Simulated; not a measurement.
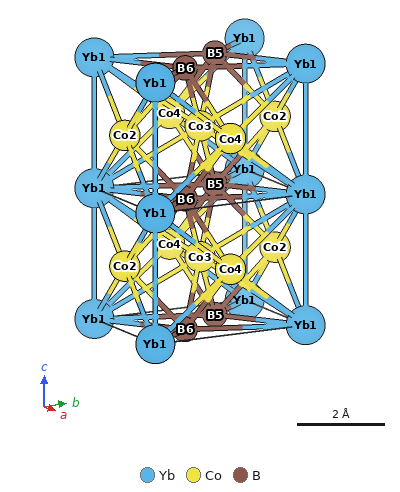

Figure 1. The input geometry (ball-and-stick view of the cell of the calculation, repeated 1 × 1 × 2, seen slightly off an axis; atoms are numbered from 1 in the order of the input). An atom can appear more than once, as a periodic image.

**Single-point calculation of YbCo$_{3}$B$_{2}$ (part 1 of 3)**

The run: single-point calculation of YbCo$_{3}$B$_{2}$ (P6/mmm, 6 atoms in the cell). Method and program: DFT PBEsol, scalar-relativistic, plane waves, PAW, spin-polarised.

The structure derives from an entry of the Crystallography Open Database. Figures and captions count atoms from 1; the log counts them from 0 in places.

The input
```yaml
crystal:
  lattice:
    - [5.00156215, 0.0, 0.0]
    - [-2.50078107, 4.33147988, 0.0]
    - [0.0, 0.0, 3.03003275]
  atoms:
    - { symbol: Yb, position: [0.0, 0.0, 0.0] }
    - { symbol: Co, position: [0.5, 0.0, 0.5], spin: 1.5 }
    - { symbol: Co, position: [0.5, 0.5, 0.5], spin: 1.5 }
    - { symbol: Co, position: [0.0, 0.5, 0.5], spin: 1.5 }
    - { symbol: B, position: [0.3333333333, 0.6666666667, 0.0] }
    - { symbol: B, position: [0.6666666667, 0.3333333333, 0.0] }
basis:
  ecutwfc: 420
kpoints:
  mp_grid: { grid: [6, 6, 6] }
hamiltonian:
  xc: pbesol
scf:
  occupations: { method: gaussian, width: 0.1 }
  lower_state_search: "off"
output:
  forces: true
  stress: true
  eigenvalues: true
  populations: true
  hubbard: { sites: [{ species: Yb, l: f }] }
magnetization:
  spin_polarized: true
```

Launch command:
```bash
dft run input.yaml --threads 8 --pin off --max-ram 14336MiB --backend cpu --events-out ev --progress --plain --runs-dir out
```

Log
```
Yb: projections on atomic orbitals take those of the free atom [Kr 4d10] 4f14 5s2 5p6 5d0 6s2, of charge +0.00 (hamiltonian.pseudopotentials.projection_atoms); the dataset's partial waves leave at most 1.5e-4 of an orbital's norm unspanned inside its sphere
Engine: dft, aarch64-unknown-linux-gnu
Pseudopotentials: kind: paw
Pseudopotential: Yb, paw, valence charge 24, recommended cutoff 420 eV (normal), Yb.paw
Pseudopotential: Co, paw, valence charge 17, recommended cutoff 420 eV (normal), Co.paw
Pseudopotential: B, paw, valence charge 3, recommended cutoff 420 eV (normal), B.paw
Functional definition: PBEsol
  exchange = pbesol_x
  correlation = pbesol_c
Crystal: 6 atoms, lattice volume = 65.643 Å³
Basis set: ecut = 420 eV, 1301 PW (Γ), exchange–correlation on 72×72×48 points (8 copies of the dense FFT grid, shifted against one another)
Bands: 52, of which v1, the nominal top of the filled ones, is band 41 counted from 1 (40 counted from 0)
Symmetry: 24 space group operations
Space group: P6/mmm (ITA 191), of the structure as read, at distance tolerance 4.0e-5 Å
Magnetic group: BNS 191.233 (UNI 1463), of the structure as read, at distance tolerance 4.0e-5 Å
k-points: 28 of 216
Non-local potential: Yb, projectors of the file, l = 0: 3, l = 1: 2, l = 2: 2, l = 3: 3
Non-local potential: Co, projectors of the file, l = 0: 3, l = 1: 2, l = 2: 3, l = 3: 1
Non-local potential: B, projectors of the file, l = 0: 2, l = 1: 2, l = 2: 1
PAW form: soft (Blöchl's): semilocal exchange-correlation on the pseudo side does not see the compensation charge
PAW frozen core: Yb, regenerated for the run's functional, and the local potential with it (the file was generated under x = pbe(κ = 0.804, μ = 0.2195149727645171), c = pbe(β = 0.06672455060314922))
PAW frozen core: Co, regenerated for the run's functional, and the local potential with it (the file was generated under x = pbe(κ = 0.804, μ = 0.2195149727645171), c = pbe(β = 0.06672455060314922))
PAW frozen core: B, regenerated for the run's functional, and the local potential with it (the file was generated under x = pbe(κ = 0.804, μ = 0.2195149727645171), c = pbe(β = 0.06672455060314922))
PAW one-centre angular grid: Yb, 590 points (default); XC on 64 Gauss nodes
PAW one-centre angular grid: Co, 590 points (default); XC on 64 Gauss nodes
PAW one-centre angular grid: B, 110 points (default); XC on 64 Gauss nodes
Initial density: superposition of atomic densities (chi_scale 0.1, normalization cell)
Starting moments: Σ|m| = 4.5 μB on 3 of 6 sites
Initial wavefunctions: pseudopotential atomic-orbital guess
Functional: x = pbesol(κ = 0.804, μ = 0.12345679012345678), c = pbesol(β = 0.046)
```

Run time: the PBEsol single point behind this (6 atoms in its input) took 8.6 s of wall time on 8 threads of Arm Neoverse V1, with a peak memory of 0.6 GiB. The host was shared, and the program was a development build.
